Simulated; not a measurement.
# B_Si in SiC (F-43m), charge +1, part 2 of 2

Wanted: the geometry of B_Si at charge +1 in SiC (F-43m), and the states that it brings. We take a cell of 54 host atoms with 1 Si taken out and 1 B put in.

Plane-wave PAW DFT, r2SCAN; relaxation and single points of a defect supercell at fixed charge in a uniform background.

So far: Set-up; Relaxation, r2SCAN.

## 3. Single point

Level of this step: plane-wave PAW DFT, r2SCAN; single point of a charged defect supercell on the structure relaxed with r2SCAN; PAW set soft_1.

This run also reports how far each state near the gap is spread.

Contents of qp1.point/input.yaml:

```yaml
crystal:
  checkpoint: "../qp1.relax.run"
  host: checkpoint
total_charge: 1
basis:
  ecutwfc: 500
  xc_grid: 2
hamiltonian:
  xc: r2scan
  pseudopotentials: { kind: paw, paw: { folder: soft_1 } }
kpoints:
  mp_grid: { grid: [2, 2, 2], shift: [0.5, 0.5, 0.5] }
scf:
  occupations: { method: fixed }
  max_iter: 60
output:
  forces: true
  eigenvalues: true
  charged_corrections:
    epsilon: 7.06
    static_epsilon: 10.43
    defect_position: [0.333333, 0.666667, 0.666667]
  eigenstates: { localisation: true }
  populations: true
  band_densities: [{ bands: [v1, v1] }, { bands: [c1, c1] }]
  write_density: true
  write_potential: true
  volumetric_format: npy
  elf: true
checkpoint:
  read: "../qp1.relax.run"
  write: "../qp1.point.run"
  compress: false
  write_wavefunctions: false
  write_every: 100000
```

Run with:

```sh
> dft run input.yaml --threads 4 --pin off --max-ram 7536MiB --backend cpu --events-out ev --progress --plain --runs-dir out
```

Numbers of over 12 decimals in the logs are rounded to 6 here.

What it wrote:

```text
[...]
crystal.checkpoint: the structure is that of <dir>, a `relax` run, at its step 7: its result, under r2scan at a charge of 1 e; 54 atoms read, 0 with a starting moment; crystal.structure_sha256 for this input is
[...]
Crystal: 54 atoms, lattice volume = 558.142 Å³
Basis set: ecut = 500 eV, 14163 PW (Γ), exchange–correlation on 144×144×144 points (8 copies of the dense FFT grid, shifted against one another)
Bands: 161, of which v1, the nominal top of the filled ones, is band 107 counted from 1 (106 counted from 0)
Symmetry: 1 space group operations
[...]
k-points: 4 of 8 (time reversal used)
[...]
SCF iter   1: F=—  HF=-23589.691103 eV  |F-HF|=—  |Δ(HF+E_count)|=         —  Δρ=2.03e-6  dr2=1.50e-8  dr2_τ=8.63e-10  ethr=2.22e-11  ⟨swp⟩=3.0  Hψ=1509  notcnv=0
[...]
SCF iter   2: F=-23589.691103 eV  HF=-23589.691103 eV  |F-HF|=3.60e-9  |Δ(HF+E_count)|=   5.94e-9  Δρ=1.27e-6  dr2=5.97e-9  dr2_τ=9.68e-11  ethr=7.00e-12  ⟨swp⟩=7.0  Hψ=3094  notcnv=0
SCF 1 converged in 2 iterations: F = -23589.691103 eV  dr2 = 5.97e-9
[...]
SCF converged after 2 iterations
Free energy (F): -23589.691103 eV
[...]
Internal energy: -23589.691103 eV  (E = F + TS)
E sigma→0 (E₀):  -23589.691103 eV
Fermi energy:    9.190693 eV
[...]
--- Forces (eV/Å), atoms counted from 1 ---
  atom   1  Si     0.00234788     0.00504656     0.00155552
  atom   2  C     -0.00288808    -0.00395649     0.00111882
  [... 14 atoms left out ...]
  atom  17  Si    -0.00427841     0.00128636     0.00276781
  atom  18  C     -0.00190437     0.00538279    -0.00450783
  [... 2 atoms left out ...]
  atom  21  Si    -0.00622369    -0.00053827     0.00601751
  [... 7 atoms left out ...]
  atom  29  Si     0.00553554    -0.00010345     0.00760078
  atom  30  C      0.00249823     0.00076032    -0.00851209
  [... 2 atoms left out ...]
  atom  33  Si    -0.00431021     0.00023968     0.00483424
  atom  34  C      0.00484858    -0.00017294    -0.00543956
  atom  35  B     -0.00307974     0.00400023     0.01518602
  atom  36  C     -0.00182503    -0.00277560    -0.01151417
  [... 14 atoms left out ...]
  atom  51  Si    -0.00341915     0.00256508     0.00172243
  [... 3 atoms left out ...]
  max |Σ_I F_I| component: 2.92e-3 eV/Å
--- Charged-cell corrections in eV (Makov–Payne, q = +1.000 e, ε = 7.060 of the electrons, 10.430 with the ions) ---
[...]
E_corr1          = +0.357746  (monopole, q²α_M/2εL)
  F Makov-Payne    = n/a  (the rows are of the electrons' constant alone; dft place-levels tells what screens the charge)
[...]
--- Band table (eV) ---
[...]
[... further k-points left out ...]
--- Löwdin populations: 54 sites ---
  site symbol       q [e]
     0     Si      2.9336
     1      C      4.9464
  [... 14 atoms left out ...]
    16     Si      2.9486
    17      C      4.7510
  [... 2 atoms left out ...]
    20     Si      2.9465
  [... 7 atoms left out ...]
    28     Si      2.9487
    29      C      4.7507
  [... 2 atoms left out ...]
    32     Si      2.9472
    33      C      4.7526
    34      B      2.8959
    35      C      4.7418
  [... 14 atoms left out ...]
    50     Si      2.9464
  [... 3 atoms left out ...]
  spilling = 0.009660 (of n_electrons = 214.000000)
--- Band densities, each state counted as filled ---
  window                                       electrons  max residual (eV)  cut levels
  bands: [v1, v1]                               2.000000             1.0e-9           0
  bands: [c1, c1]                               2.000000             2.4e-5           0
```

It took 24 s on 4 threads of Arm Neoverse V1, shared host; peak memory 2.4 GiB; 95 s of CPU time.

States next to the filling edge at the first k-point, on the run's own zero (eigenstates.tsv). The participation number counts the atoms that a state is spread over, of 54; bands count from 0.

| spin | band | energy (eV) | occupation | participation | largest share on | share |
| --- | --- | --- | --- | --- | --- | --- |
| both | 101 | 8.424 | 2.00 | 36.7 | C36 | 0.05 |
| both | 102 | 8.441 | 2.00 | 39.3 | C36 | 0.05 |
| both | 103 | 8.485 | 2.00 | 37.6 | C36 | 0.06 |
| both | 104 | 8.619 | 2.00 | 40.2 | C36 | 0.04 |
| both | 105 | 8.679 | 2.00 | 38.2 | C34 | 0.05 |
| both | 106 | 9.191 | 2.00 | 36.7 | C18 | 0.06 |
| both | 107 | 9.282 | 0.00 | 30.2 | C34 | 0.09 |
| both | 108 | 12.121 | 0.00 | 49.6 | Si7 | 0.03 |
| both | 109 | 12.133 | 0.00 | 49.4 | Si1 | 0.03 |
| both | 110 | 12.149 | 0.00 | 49.4 | Si9 | 0.03 |
| both | 111 | 12.878 | 0.00 | 50.2 | Si11 | 0.03 |

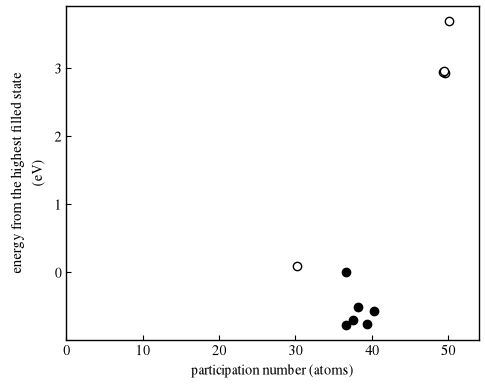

States next to the filling edge at the first k-point: energy against spread. Filled marks are occupied, open marks empty.

Valence electrons by atom (Löwdin), nearest atoms first, with the excess over far atoms of the same element, which can also hold differences between inequivalent host sites (the log counts sites from 0):

| atom | distance from the centre (Å) | electrons | excess |
| --- | --- | --- | --- |
| B35 | 0.07 | 2.896 | - |
| C36 | 1.75 | 4.742 | -0.195 |
| C18 | 1.77 | 4.751 | -0.186 |
| C30 | 1.78 | 4.751 | -0.186 |
| C34 | 1.80 | 4.753 | -0.185 |
| Si21 | 3.04 | 2.947 | 0.010 |
| Si51 | 3.04 | 2.946 | 0.010 |
| Si33 | 3.04 | 2.947 | 0.011 |

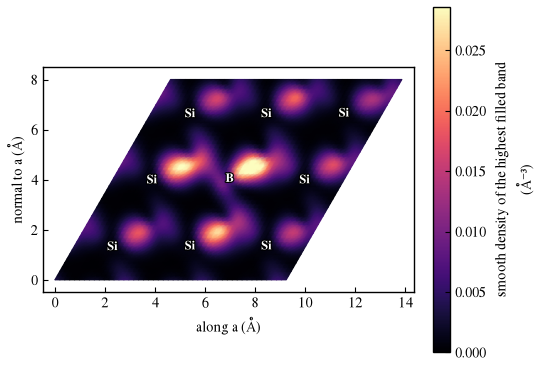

Smooth density of the highest filled band in the ac plane at fractional y = 0.667, through the centre, with atoms of Si and B within 0.45 Å of it.

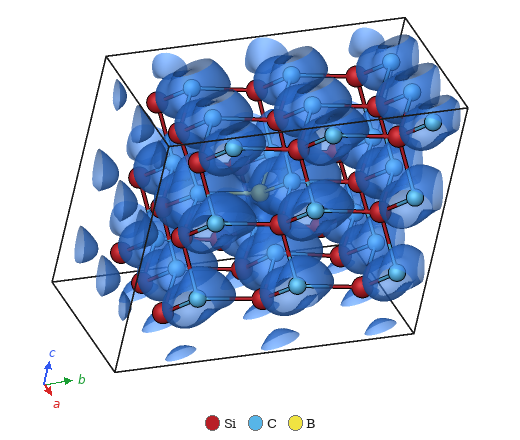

Surface of smooth density of the highest filled band = 0.0053 Å⁻³, which holds about 70 % of the integral of its size.

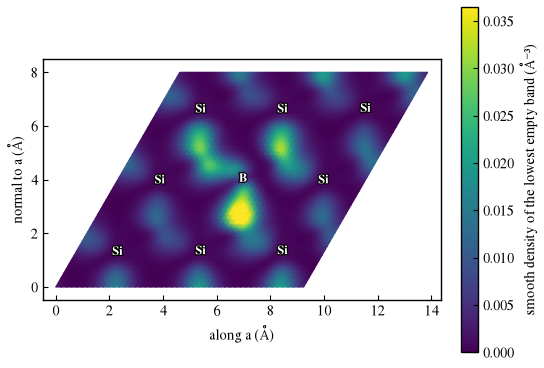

Smooth density of the lowest empty band in the ac plane at fractional y = 0.667, through the centre, with atoms of Si and B within 0.45 Å of it.

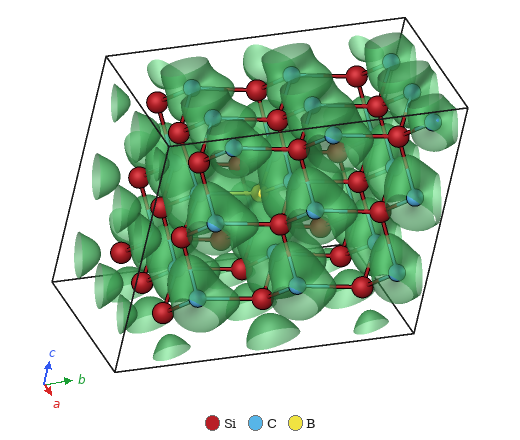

Surface of smooth density of the lowest empty band = 0.0059 Å⁻³, which holds about 70 % of the integral of its size.

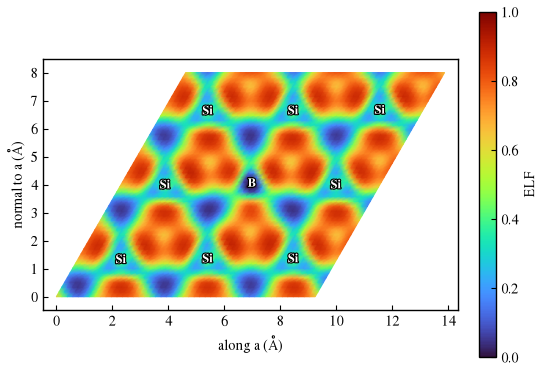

ELF in the ac plane at fractional y = 0.667, through the centre, with atoms of Si and B within 0.45 Å of it. It is the smooth field of the valence electrons, not physical close to the nuclei.

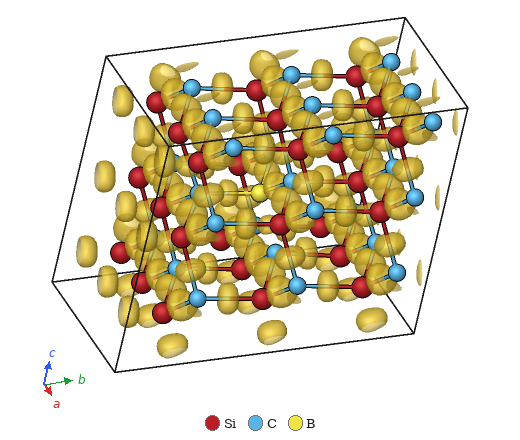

Surface of ELF = 0.85.

From the caveats of place-levels on the r2SCAN run of this state at a 2×2×2 shifted mesh, each cut to its opening words:

- charge +1: it parts from the run at its places by a charge that spreads by about 2.6 Å along one vector (1.3 Å or more is wide), by its potential at epsilon 7.06, taken [...]
- charge +1: a band-filling correction moves a carrier to the host's band edge, which changes its energy by -0.093 eV
- charge +1: its alignment with the host at atomic sites is doubtful: the mean over the far sites moves by -0.0716 eV from their farther parts to their nearer, more than [...]
- charge +1: filled levels lie above empty ones at the fixed electron count

## 4. Summary of results

| Quantity | Value |
| --- | --- |
| charge | +1 |
| total moment | none, the run has no spin polarisation |
| energy gained in the first finished relaxation of this state as set up | 2.16 eV, from the randomly displaced start |
| largest displacement from the ideal sites | 0.14 Å |
| neighbours of B35 | C 1.70, C 1.77, C 1.77, C 1.86, Si 2.99, Si 3.01, Si 3.01, Si 3.03, Si 3.03, Si 3.05, Si 3.05, Si 3.07, Si 3.07 Å |
| move of B35 off its site | 0.06 Å |
| states at the filling edge | highest filled above lowest empty |

What this shows: At charge +1 the cell relaxes by 2.16 eV from its start (a figure that depends in part on that start) in its first finished relaxation; after the last one (r2SCAN) atoms stand up to 0.14 Å from the ideal sites. place-levels (r2SCAN) holds charge +1 at 0 μB (lowest) and 2 μB (0.14 eV over the lowest), and puts (+1/0) at -0.03 eV (with band filling) above the valence top, with a gap of 1.71 eV. The energy fell by 2.156 eV from the randomly displaced start; against the sites as typed, C36 ends farthest off, by 0.14 Å, once the mean shift is taken out. Against a neutral run at the same places, place-levels reads the difference in charge as wide (2.62 Å where it is widest against the cell, wide from 1.31 Å); the carrier so read can be that of either run. Under r2SCAN at a 2×2×2 shifted mesh, the highest filled level lies above the lowest empty one, over k-points or spin channels, which fixed occupations don't describe. Under r2SCAN at a 2×2×2 shifted mesh, the place-levels run that reads this state adds a band-filling term of -0.09 eV, which it does where it finds carriers beyond a band edge of the host. Limits: r2SCAN makes the gap too small and tends to spread out bound carriers.

[Logs are printed without paths, hosts, clocks, repeated set-up lines and the standing remarks that a program may print on its own settings, such as how far it seeks lower states.]

[Hosts, paths, dates, database ids (printed as entryN), source tags and the programs' standing remarks are cut or masked in the printed files.]

[A defect's name tells the site on which it was built; relaxed atoms can leave that site.]

[For some hosts the program warned that the k-mesh of the response run may be too coarse for force constants and the static dielectric constant; such warnings are not shown here.]
